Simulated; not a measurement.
# Phonon dispersion of SrO

SrO in the hexagonal space group P6₃/mmc, with a = 3.478 Å and c = 6.086 Å. Frequencies computed with LDA by density-functional perturbation theory on 3 × 3 × 2 wavevectors (a plane-wave cutoff of 420 eV and 6 × 6 × 4 k-points), at the computed lattice constants. The density of states is smoothed a little.

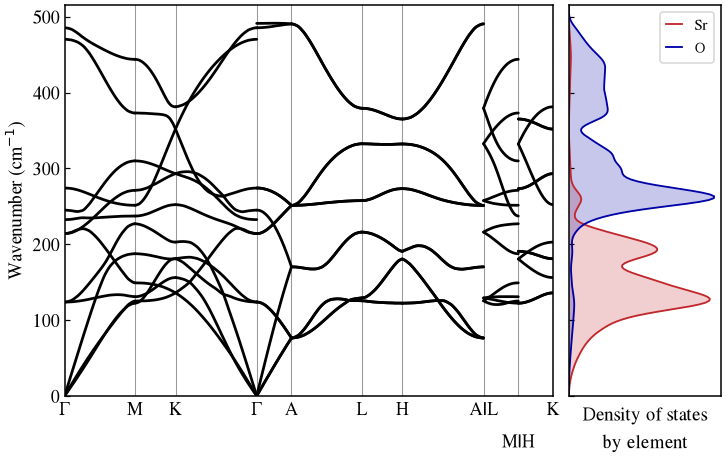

**What is the highest frequency on the path, in cm⁻¹ and in THz?** 491 cm⁻¹, which is 14.73 THz.

**How many atoms does the primitive cell hold, judging by the number of branches?** Four: there are 12 branches, three for each atom.

**What do the slopes of the acoustic branches at Γ tell?** Next to Γ, towards M, the slopes of the three acoustic branches are 2.4, 2.8 and 5.4 km/s; these are the speeds of sound in that direction.

**Which of the acoustic branches coincide along a line from Γ?** Along Γ–A, for example, the two lowest branches coincide: they are the transverse acoustic pair, which reaches 76.4 cm⁻¹ at A.

In the lowest 30 % of the frequency range Sr has 94 % of the density of states, in the highest quarter O has 96 %.

This is not the usual form of SrO, which has the space group Fm3̄m.

The run (DFPT phonons, LDA, SrO, 4 atoms, k-mesh 6×6×4, cutoff 420 eV, q-mesh 3×3×2) took 59 s on 2 threads of Intel Xeon Platinum 8488C (Sapphire Rapids), shared host.
